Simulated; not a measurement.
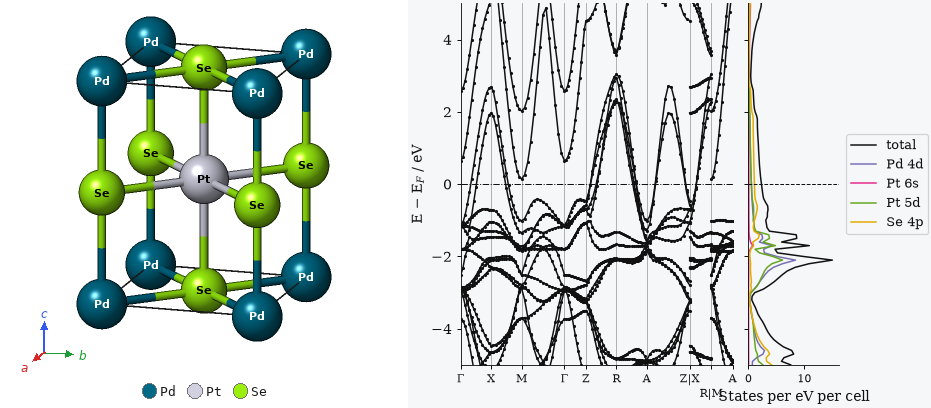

Band structure and density of states of PdPtSe₂, space group P4/mmm (No. 123), 4 atoms in the cell, beside the structure. Method: DFT PBE, scalar-relativistic, plane waves, PAW, no spin polarisation, 12×12×10 k mesh, 420 eV cutoff, Gaussian smearing of 0.1 eV. Energies are counted from the Fermi level. The partial curves are projected on Löwdin-orthogonalised atomic shells.

A metal: 4 bands cross the Fermi level along this path. Bands cross the Fermi level on Γ–X, X–M, Z–R, R–A, A–Z and X–R, and not on M–Γ, Γ–Z and M–A. At X the nearest levels lie 0.71 eV below and 1.98 eV above the Fermi level. The density of states at the Fermi level is about 2.3 per eV and cell (mean within 0.25 eV), or 0.58 per atom.

The structure is an invented one, so it need not be a known or stable phase. Spin-orbit coupling is left out, which matters for Pt.

Run time: the PBE single point behind this (4 atoms in its input) needed 1.7 min of wall time on one thread of Arm Neoverse V2, with a peak memory of 0.77 GiB. The host was shared, so the time is rough. The program was a development build.
